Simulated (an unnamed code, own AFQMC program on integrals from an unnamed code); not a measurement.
# The rhodium atom (quartet): quantum Monte Carlo beside coupled cluster, def2-TZVPP

Aim: compute the rhodium atom (quartet) with auxiliary-field quantum Monte Carlo on the same integrals as coupled cluster, and set the energies side by side.

The runs use the unnamed code, Gaussian basis, and an in-house AFQMC program on its integrals; all values are calculated; def2-TZVPP, frozen cores.

The runs, in order: PBE (unrestricted); r2SCAN (unrestricted); PBE0 (unrestricted); B3LYP (unrestricted); CCSD(T) on UHF; wB97M-V (unrestricted); B2PLYP (unrestricted); CCSDT(Q) on UHF; Phaseless AFQMC, single-determinant trial on UHF; Free-projection AFQMC, CISD trial on UHF.

1 further run of the same task is left out (it didn't finish).

## (1) The atom

A free atom, in its lowest state of this spin that the program finds. No spin-orbit coupling is included. Elements past krypton take def2 core potentials.

1 atom, charge 0, spin multiplicity 4.

## (2) PBE (unrestricted)

Contents of in.yaml:

```yaml
crystal:
  periodic: [false, false, false]
  atoms:
    - {symbol: Rh, position_ang: [0.000000, 0.000000, 0.000000]}
basis:
  gaussian: {orbitals: def2-TZVPP}
magnetization: {spin_polarized: true, initial_magnetization: 3}
hamiltonian: {xc: {name: PBE}}
output: {orbitals: {seedname: orbitals}}
```

The run is started by

```bash
$ dft run in.yaml --threads 1 --pin off --events-out ev --progress --plain --max-ram 8192MiB --backend cpu
```

The log of the run:

```text
Functional definition: PBE
  name "PBE"
  cite "Perdew, Burke & Ernzerhof, Phys. Rev. Lett. 77, 3865 (1996) doi:10.1103/PhysRevLett.77.3865"
  parent pbe
  parameter kappa = 0.804
  parameter beta = 0.06672455060314922
  exchange = pbe_x(kappa = kappa, mu = beta*pi^2/3)
  correlation = pbe_c(beta = beta)
345 factors; their error is unknown
mean field evaluation 1: about -3003.9085 eV, gradient 2.7e1 eV
mean field evaluation 2: about -2990.0531 eV, gradient 6.5e1 eV
mean field evaluation 4: about -3006.3193 eV, gradient 9.5e0 eV
mean field evaluation 8: about -3006.9240 eV, gradient 5.2e-1 eV
mean field evaluation 16: about -3006.9230 eV, gradient 4.1e-4 eV
mean field evaluation 32: about -3006.6914 eV, gradient 4.3e-4 eV
mean field evaluation 64: about -3006.9230 eV, gradient 8.9e-5 eV
mean field evaluation 96: about -3006.9230 eV, gradient 1.9e-4 eV
mean field evaluation 128: about -3003.6592 eV, gradient 2.0e1 eV
mean field evaluation 160: about -3006.9229 eV, gradient 3.3e-2 eV
mean field evaluation 192: about -3005.2364 eV, gradient 4.7e0 eV
mean field evaluation 224: about -3006.9229 eV, gradient 2.7e-2 eV
mean field -3006.92295253 eV, -110.5023803399 hartree, gradient 1.4e-5 eV, S^2 3.750562; 15 other end points of the search recorded, 0 dependent functions left out
reference -3006.92298789 eV, -110.5023816395 hartree; 10, 7 occupied and 46, 49 virtual orbitals, 345 factors
Total energy: -3006.92298789 eV, -110.5023816395 hartree
```

Run time: 10 s. Hardware: 1 thread of AMD EPYC 7R13 (Zen 3), shared host; peak memory 1.6 GiB.

From the report: ⟨S²⟩ of the determinant 3.751 (pure quartet: 3.75).

## (3) r2SCAN (unrestricted)

Edit in.yaml of step 2 so:

```diff
@@ -7,3 +7,2 @@
 magnetization: {spin_polarized: true, initial_magnetization: 3}
-hamiltonian: {xc: {name: PBE}}
-output: {orbitals: {seedname: orbitals}}
+hamiltonian: {xc: {name: r2SCAN}}
```

Same command.

The log of the run (excerpt; [...] marks lines left out):

```text
Functional definition: r2SCAN
  name "r2SCAN"
  cite "Furness, Kaplan, Ning, Perdew & Sun, J. Phys. Chem. Lett. 11, 8208 (2020) doi:10.1021/acs.jpclett.0c02405"
  cite "Furness, Kaplan, Ning, Perdew & Sun, J. Phys. Chem. Lett. 11, 9248 (2020) doi:10.1021/acs.jpclett.0c03077"
  parent r2scan
[...]
345 factors; their error is unknown
[...]
mean field -3007.53624636 eV, -110.5249184724 hartree, gradient 5.1e-5 eV, S^2 3.751548; 9 other end points of the search recorded, 0 dependent functions left out
reference -3007.53626530 eV, -110.5249191685 hartree; 10, 7 occupied and 46, 49 virtual orbitals, 345 factors
Total energy: -3007.53626530 eV, -110.5249191685 hartree
```

Wall time 8 s (1 thread of AMD EPYC 7R13 (Zen 3), shared host); peak memory 1.6 GiB.

From the report: ⟨S²⟩ of the determinant 3.752 (pure quartet: 3.75).

## (4) PBE0 (unrestricted)

Edit in.yaml of step 3 so:

```diff
@@ -7,2 +7,3 @@
 magnetization: {spin_polarized: true, initial_magnetization: 3}
-hamiltonian: {xc: {name: r2SCAN}}
+hamiltonian: {xc: {name: PBE0}}
+output: {orbitals: {seedname: orbitals}}
```

Launched as before.

The log of the run:

```text
Functional definition: PBE0
  name "PBE0"
  cite "Adamo & Barone, J. Chem. Phys. 110, 6158 (1999) doi:10.1063/1.478522"
  cite "Perdew, Burke & Ernzerhof, Phys. Rev. Lett. 77, 3865 (1996) doi:10.1103/PhysRevLett.77.3865"
  parent pbe
  parameter a = 0.25
  parameter kappa = 0.804
  parameter beta = 0.06672455060314922
  exchange = (1 - a)*pbe_x(kappa = kappa, mu = beta*pi^2/3) + a*exact_x
  correlation = pbe_c(beta = beta)
381 factors; their error is unknown
mean field evaluation 1: about -3004.2365 eV, gradient 2.3e1 eV
mean field evaluation 2: about -3002.9325 eV, gradient 3.2e1 eV
mean field evaluation 4: about -3006.1445 eV, gradient 9.9e-1 eV
mean field evaluation 8: about -3006.2764 eV, gradient 3.8e-1 eV
mean field evaluation 16: about -3006.3083 eV, gradient 7.7e-5 eV
mean field -3006.30832314 eV, -110.4797931265 hartree, gradient 3.6e-5 eV, S^2 3.751001; 2 other end points of the search recorded, 0 dependent functions left out
reference -3006.30834949 eV, -110.4797940946 hartree; 10, 7 occupied and 46, 49 virtual orbitals, 381 factors
Total energy: -3006.30834949 eV, -110.4797940946 hartree
```

Run time: 1.1 s. Hardware: 1 thread of AMD EPYC 7R13 (Zen 3), shared host; peak memory 1.6 GiB.

From the report: ⟨S²⟩ of the determinant 3.751 (pure quartet: 3.75).

## (5) B3LYP (unrestricted)

Edit in.yaml of step 4 so:

```diff
@@ -7,3 +7,2 @@
 magnetization: {spin_polarized: true, initial_magnetization: 3}
-hamiltonian: {xc: {name: PBE0}}
-output: {orbitals: {seedname: orbitals}}
+hamiltonian: {xc: {name: B3LYP}}
```

The command is unchanged.

The log of the run (excerpt; [...] marks lines left out):

```text
Functional definition: B3LYP
  name "B3LYP"
  cite "Stephens, Devlin, Chabalowski & Frisch, J. Phys. Chem. 98, 11623 (1994) doi:10.1021/j100096a001"
  cite "Becke, Phys. Rev. A 38, 3098 (1988) doi:10.1103/PhysRevA.38.3098"
  cite "Lee, Yang & Parr, Phys. Rev. B 37, 785 (1988) doi:10.1103/PhysRevB.37.785"
  cite "Vosko, Wilk & Nusair, Can. J. Phys. 58, 1200 (1980) doi:10.1139/p80-159"
[...]
366 factors; their error is unknown
[...]
mean field -3007.73870640 eV, -110.5323587417 hartree, gradient 2.5e-5 eV, S^2 3.750889; 4 other end points of the search recorded, 0 dependent functions left out
reference -3007.73886217 eV, -110.5323644662 hartree; 10, 7 occupied and 46, 49 virtual orbitals, 366 factors
Total energy: -3007.73886217 eV, -110.5323644662 hartree
```

Wall time 1.6 s (1 thread of AMD EPYC 7R13 (Zen 3), shared host); peak memory 1.6 GiB.

From the report: ⟨S²⟩ of the determinant 3.751 (pure quartet: 3.75).

## (6) CCSD(T) on UHF

Edit in.yaml of step 5 so:

```diff
@@ -7,2 +7,2 @@
 magnetization: {spin_polarized: true, initial_magnetization: 3}
-hamiltonian: {xc: {name: B3LYP}}
+correlation: {method: ccsd_t, electrons: outside_noble_gas, hamiltonian_folder: ham}
```

The run is started by

```bash
$ dft run in.yaml --threads 1 --pin off --events-out ev --progress --plain --max-ram 24576MiB --backend cuda --devices 0, --max-vram 18GiB
```

The log of the run (excerpt; [...] marks lines left out):

```text
Functional definition: HF
  name "HF"
  cite "Fock, Z. Phys. 61, 126 (1930) doi:10.1007/BF01340294"
  parent pbe
[...]
404 factors; integrals over basis functions are off by at most 1.9e-4 eV
[...]
mean field -2986.32247859 eV, -109.7453268862 hartree, gradient 6.5e-6 eV, S^2 3.753477; 17 other end points of the search recorded, 0 dependent functions left out
determinant -2986.32247859 eV, -109.7453268862 hartree, with singles and doubles -2992.77333690 eV, -109.9823915565 hartree
determinant -2986.02295866 eV, -109.7343197318 hartree, with singles and doubles -2992.56225886 eV, -109.9746345814 hartree
determinant -2985.01338743 eV, -109.6972186734 hartree, with singles and doubles -2991.24245243 eV, -109.9261325899 hartree
determinant -2983.29361586 eV, -109.6340182337 hartree, with singles and doubles -2989.33415141 eV, -109.8560038209 hartree
[...]
determinant -2983.13817330 eV, -109.6283058249 hartree, with singles and doubles -2989.25040533 eV, -109.8529262090 hartree
determinant -2982.90556783 eV, -109.6197577316 hartree, with singles and doubles -2989.04686547 eV, -109.8454462572 hartree
determinant -2986.32247859 eV, -109.7453268862 hartree, with singles and doubles -2992.77361741 eV, -109.9824018650 hartree
determinant -2986.02295866 eV, -109.7343197318 hartree, with singles and doubles -2992.56566313 eV, -109.9747596863 hartree
4 core orbitals not correlated: weight in the atoms' cores, before any rotation towards them, 0.999 or more for the frozen orbitals, at most 0.000 for the correlated occupied ones
reference -2986.32247859 eV, -109.7453268862 hartree; 6, 3 occupied and 46, 49 virtual orbitals, 404 factors
second order -6.58666640 eV of doubles, -0.00000000 eV of singles
cycle   1  -6.45114176 eV  change   -2.9e-6 eV  update   1.4e-6
perturbative correction -0.23430057 eV, -0.0086103871 hartree
Total energy: -2993.00792092 eV, -109.9910123603 hartree
```

Run time: 22 s. Hardware: 1 × NVIDIA H100 80GB HBM3 with 1 thread of AMD EPYC 7R13 (Zen 3), shared host; peak host memory 1.6 GiB.

From the report: ⟨S²⟩ of the determinant 3.753 (pure quartet: 3.75); correlation -6.6854 eV; T1 0.015; largest double amplitude 0.02.

This run also writes the integrals to the folder ham.

## (7) wB97M-V (unrestricted)

Contents of in.yaml:

```yaml
crystal:
  periodic: [false, false, false]
  atoms:
    - {symbol: Rh, position_ang: [0.000000, 0.000000, 0.000000]}
basis:
  gaussian: {orbitals: def2-TZVPP}
magnetization: {spin_polarized: true, initial_magnetization: 3}
hamiltonian: {xc: {name: wB97M-V}}
output: {orbitals: {seedname: orbitals}}
```

The run is started by

```bash
$ dft run in.yaml --threads 1 --pin off --events-out ev --progress --plain --max-ram 8192MiB --backend cpu
```

The log of the run (excerpt; [...] marks lines left out):

```text
Functional definition: wB97M-V
  name "wB97M-V"
  cite "Mardirossian & Head-Gordon, J. Chem. Phys. 144, 214110 (2016) doi:10.1063/1.4952647"
  cite "Becke, J. Chem. Phys. 107, 8554 (1997) doi:10.1063/1.475007"
  cite "Vydrov & Van Voorhis, J. Chem. Phys. 133, 244103 (2010) doi:10.1063/1.3521275"
  # Of w^i u^j: cxij and so on, Table III.
[...]
  gx(w, u) = 1 - cx + cx01*u + cx10*w
  gss(w, u) = css00 + css04*u^4 + css10*w + css20*w^2 + css43*w^4*u^3
  gos(w, u) = cos00 + cos10*w + (cos20 + cos21*u)*w^2 + (cos60 + cos61*u)*w^6
[...]
      + integral(e_c_pw_mod_opposite_spin*gos(b97_w_opposite, b97_u_opposite)) + vv10(b, c)
361 factors; their error is unknown
70 factors; integrals over basis functions are off by at most 5.2e-5 eV
[...]
mean field -3004.14815099 eV, -110.4004082640 hartree, gradient 2.2e-5 eV, S^2 3.751810; 4 other end points of the search recorded, 0 dependent functions left out
reference -3004.14818222 eV, -110.4004094120 hartree; 10, 7 occupied and 46, 49 virtual orbitals, 361 factors
Total energy: -3004.14818222 eV, -110.4004094120 hartree
```

Wall time 8.5 s (1 thread of AMD EPYC 7R13 (Zen 3), shared host); peak memory 1.6 GiB.

From the report: ⟨S²⟩ of the determinant 3.752 (pure quartet: 3.75).

## (8) B2PLYP (unrestricted)

Edit in.yaml of step 7 so:

```diff
@@ -7,3 +7,3 @@
 magnetization: {spin_polarized: true, initial_magnetization: 3}
-hamiltonian: {xc: {name: wB97M-V}}
-output: {orbitals: {seedname: orbitals}}
+hamiltonian: {xc: {name: B2PLYP}}
+correlation: {electrons: outside_noble_gas}
```

Launched as before.

The log of the run (excerpt; [...] marks lines left out):

```text
Functional definition: B2PLYP
  name "B2PLYP"
  cite "Grimme, J. Chem. Phys. 124, 034108 (2006) doi:10.1063/1.2148954"
  cite "Becke, Phys. Rev. A 38, 3098 (1988) doi:10.1103/PhysRevA.38.3098"
  cite "Lee, Yang & Parr, Phys. Rev. B 37, 785 (1988) doi:10.1103/PhysRevB.37.785"
[...]
404 factors; integrals over basis functions are off by at most 1.9e-4 eV
[...]
mean field -2999.50847457 eV, -110.2299033007 hartree, gradient 1.3e-6 eV, S^2 3.751726; 6 other end points of the search recorded, 0 dependent functions left out
4 core orbitals not correlated: weight in the atoms' cores, before any rotation towards them, 1.000 or more for the frozen orbitals, at most 0.000 for the correlated occupied ones
reference -2999.50857060 eV, -110.2299068296 hartree; 6, 3 occupied and 46, 49 virtual orbitals, 404 factors
second order -7.81932294 eV of doubles, -0.00000000 eV of singles
Total energy: -3001.61978779 eV, -110.3074926304 hartree
```

It took 2.8 s on 1 thread of AMD EPYC 7R13 (Zen 3), shared host; peak memory 1.6 GiB.

From the report: ⟨S²⟩ of the determinant 3.752 (pure quartet: 3.75).

## (9) CCSDT(Q) on UHF

Edit in.yaml of step 8 so:

```diff
@@ -7,3 +7,2 @@
 magnetization: {spin_polarized: true, initial_magnetization: 3}
-hamiltonian: {xc: {name: B2PLYP}}
-correlation: {electrons: outside_noble_gas}
+correlation: {method: ccsdt_q, electrons: outside_noble_gas}
```

The run is started by

```bash
$ dft run in.yaml --threads 1 --pin off --events-out ev --progress --plain --max-ram 24576MiB --backend cuda --devices 0, --max-vram 18GiB
```

The log of the run (excerpt; [...] marks lines left out):

```text
Functional definition: HF
  name "HF"
  cite "Fock, Z. Phys. 61, 126 (1930) doi:10.1007/BF01340294"
  parent pbe
[...]
600 factors; integrals over basis functions are off by at most 3.3e-8 eV
[...]
mean field -2986.32247885 eV, -109.7453268955 hartree, gradient 4.9e-6 eV, S^2 3.753477; 19 other end points of the search recorded, 0 dependent functions left out
determinant -2986.32247885 eV, -109.7453268955 hartree, with singles and doubles -2992.77334587 eV, -109.9823918860 hartree
determinant -2986.02295894 eV, -109.7343197420 hartree, with singles and doubles -2992.56226762 eV, -109.9746349035 hartree
determinant -2985.07886527 eV, -109.6996249394 hartree, with singles and doubles -2991.81184006 eV, -109.9470571993 hartree
determinant -2985.01338762 eV, -109.6972186804 hartree, with singles and doubles -2991.24246472 eV, -109.9261330416 hartree
[...]
determinant -2982.90557290 eV, -109.6197579182 hartree, with singles and doubles -2989.04688550 eV, -109.8454469935 hartree
determinant -2986.32247885 eV, -109.7453268955 hartree, with singles and doubles -2992.77362623 eV, -109.9824021891 hartree
determinant -2986.02295894 eV, -109.7343197420 hartree, with singles and doubles -2992.56567186 eV, -109.9747600069 hartree
4 core orbitals not correlated: weight in the atoms' cores, before any rotation towards them, 0.999 or more for the frozen orbitals, at most 0.000 for the correlated occupied ones
reference -2986.32247885 eV, -109.7453268955 hartree; 6, 3 occupied and 46, 49 virtual orbitals, 600 factors
second order -6.58668010 eV of doubles, -0.00000000 eV of singles
cycle   1  -6.36333840 eV  change    2.2e-1 eV  update   6.1e-2
[...]
cycle  19  -6.68453583 eV  change   1.3e-10 eV  update   1.0e-6
perturbative correction -0.00386764 eV, -0.0001421330 hartree
Total energy: -2993.01088232 eV, -109.9911211895 hartree
```

Wall time 17 s (1 × NVIDIA H100 80GB HBM3 with 1 thread of AMD EPYC 7R13 (Zen 3), shared host); peak host memory 1.6 GiB.

From the report: ⟨S²⟩ of the determinant 3.753 (pure quartet: 3.75); correlation -6.6884 eV; T1 0.015; largest double amplitude 0.03.

## (10) Phaseless AFQMC, single-determinant trial on UHF

It reads the integrals that the CCSD(T) run on this determinant wrote.

The run is started by

```bash
$ afqmc ham --method phaseless --trial hf --walkers 4000 --populations 20 --least-time 40 --time-step 0.005 --steps-per-block 20 --equilibration-blocks 112 --max-blocks 4000 --target-error 0.00054 --factor-cut 1e-05 --start spin_pure --seed 3803 --taylor-order 6
```

The log of the run:

```text
orbitals 52  electrons 6 3  factors 404 of 404
reference energy -109.74532689 Eh
CCSD correlation -0.23707518 Eh in 9 cycles, weight of the determinant in the CISD state 0.9328
energy of the start -109.745329 Eh
 block  time / (1/Eh)  mean weight  energy / Eh
     1     0.100  1.0014  -109.832554
     2     0.200  1.0026  -109.885266
     3     0.300  1.0020  -109.916172
     4     0.400  1.0024  -109.933924
     5     0.500  1.0013  -109.948628
     6     0.600  1.0012  -109.954107
     7     0.700  1.0008  -109.965886
     8     0.800  1.0006  -109.969461
     9     0.900  1.0005  -109.972432
    10     1.000  1.0006  -109.975516
    13     1.300  1.0004  -109.982476
    19     1.900  1.0001  -109.993072
    25     2.500  0.9998  -109.990092
    31     3.100  1.0000  -109.991319
    37     3.700  0.9998  -109.989995
    43     4.300  0.9999  -109.991241
    49     4.900  1.0004  -109.986035
    55     5.500  0.9998  -109.985327
    61     6.100  1.0001  -109.987302
    67     6.700  0.9996  -109.988607
    73     7.300  0.9997  -109.990296
    79     7.900  0.9998  -109.996542
    85     8.500  1.0002  -109.998015
    91     9.100  1.0003  -109.995492
    97     9.700  0.9998  -109.993273
   103    10.300  0.9994  -109.986371
   109    10.900  0.9995  -109.987503
   115    11.500  1.0002  -109.990598
   121    12.100  0.9998  -109.987244
   127    12.700  0.9996  -109.988043
   133    13.300  0.9993  -109.986714
   139    13.900  0.9999  -109.990251
   145    14.500  1.0003  -109.988194
   151    15.100  0.9998  -109.990696
   157    15.700  1.0001  -109.989834
   163    16.300  0.9999  -109.991891
   169    16.900  1.0000  -109.990299
   175    17.500  1.0003  -109.994274
   181    18.100  1.0000  -109.993331
   187    18.700  0.9992  -109.985017
   193    19.300  1.0000  -109.991600
   199    19.900  1.0003  -109.991371
   205    20.500  1.0000  -109.989348
   211    21.100  1.0002  -109.990342
   217    21.700  0.9999  -109.982723
   223    22.300  1.0006  -109.986971
   229    22.900  1.0000  -109.987280
   235    23.500  1.0001  -109.986716
   241    24.100  1.0005  -109.988181
   247    24.700  1.0002  -109.985814
   253    25.300  1.0002  -109.985435
   259    25.900  1.0002  -109.985282
   265    26.500  0.9997  -109.984388
   271    27.100  0.9999  -109.986263
   277    27.700  0.9998  -109.984429
error from the spread of 20 populations
energy -109.988125 +/- 0.000555 Eh
```

Hardware: 1 × NVIDIA H100 80GB HBM3 with 2 threads of AMD EPYC 7R13 (Zen 3), shared host.

Energy -2992.9294 ± 0.0151 eV. Caveats: constraint bias not in the error.

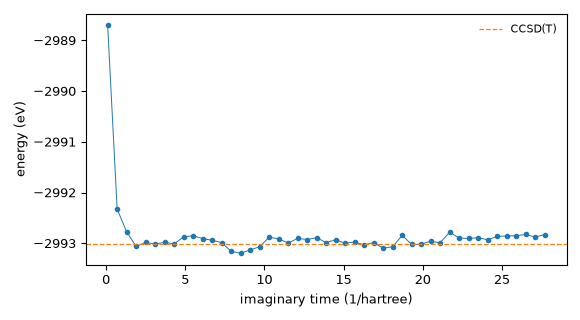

Block energies along the walk.

## (11) Free-projection AFQMC, CISD trial on UHF

It reads the integrals that the CCSD(T) run on this determinant wrote.

The run is started by

```bash
$ afqmc ham --method free --trial cisd --walkers 4000 --time-step 0.03 --max-blocks 4000 --target-error 0.00022 --factor-cut 1e-05 --seed 8563 --times 0,0.3,0.6,1.2,1.8,2.4,3.6,4.8,6 --taylor-order 8
```

The log of the run:

```text
orbitals 52  electrons 6 3  factors 404 of 404
reference energy -109.74532689 Eh
CCSD correlation -0.23707518 Eh in 9 cycles, weight of the determinant in the CISD state 0.9328
repeat  energy at the last time / Eh  error
    10  -109.990684  0.000264
    20  -109.991070  0.000216
time / (1/Eh)  energy / Eh  error  mean overlap
  0.00  -109.982418  0.000025  1.0722
  0.30  -109.988879  0.000042  1.0689
  0.60  -109.990023  0.000049  1.0708
  1.20  -109.990657  0.000057  1.0711
  1.80  -109.990895  0.000046  1.0733
  2.40  -109.990840  0.000089  1.0821
  3.60  -109.991145  0.000137  1.0933
  4.80  -109.990753  0.000172  1.1159
  6.00  -109.991135  0.000217  1.0994
energy -109.991135 +/- 0.000217 Eh
```

Hardware: 1 × NVIDIA H100 80GB HBM3 with 2 threads of AMD EPYC 7R13 (Zen 3), shared host.

Energy -2993.0113 ± 0.0059 eV. Caveats: remainder of the start not in the error.

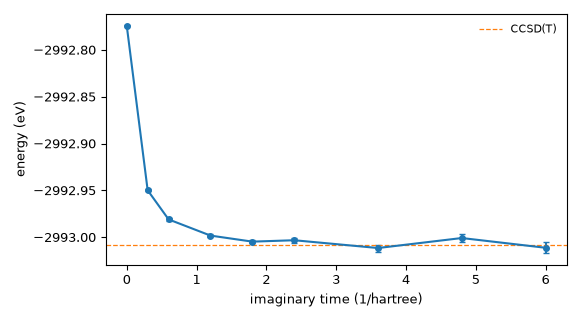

Energy against projection time, with error bars.

## (12) All levels side by side

On the UHF determinant, counted from CCSDT(Q) (a yardstick, not exact):

```
                                                              level  energy (eV)  from CCSDT(Q) (kJ/mol)  statistical error (kJ/mol)
                                                                 HF   -2986.3225                  +645.3                                  
                                                                MP2   -2992.9091                    +9.8                                  
                                                               CCSD   -2992.7736                   +22.9                                  
                                                            CCSD(T)   -2993.0079                    +0.3                                  
                                                           CCSDT(Q)   -2993.0109                     0.0                                  
Phaseless AFQMC, single-determinant trial, step 0.005, 4000 walkers   -2992.9294                    +7.9                         1.5
         Free-projection AFQMC, CISD trial, step 0.03, 4000 walkers   -2993.0113                     0.0                         0.6
```

The functionals' totals stand on their own zeros and serve differences with other points: PBE -3006.923 eV; r2SCAN -3007.536 eV; PBE0 -3006.308 eV; B3LYP -3007.739 eV; wB97M-V -3004.148 eV; B2PLYP -3001.620 eV.

## (13) What came out

| quantity | value |
| --- | --- |
| CCSD(T) on UHF from CCSDT(Q) | +0.3 kJ/mol |
| Phaseless AFQMC, single-determinant trial on UHF from CCSDT(Q) | +7.9 ± 1.5 kJ/mol |
| Free-projection AFQMC, CISD trial on UHF from CCSDT(Q) | 0.0 ± 0.6 kJ/mol |

What this shows: Free projection has no constraint; at the last time it gives 0.0 ± 0.6 kJ/mol, and from a start that isn't spin pure other spins can mix in. Error bars are statistical and leave out the constraint, the time step and what remains of the start. Rh carries a core potential, and spin-orbit coupling is left out.
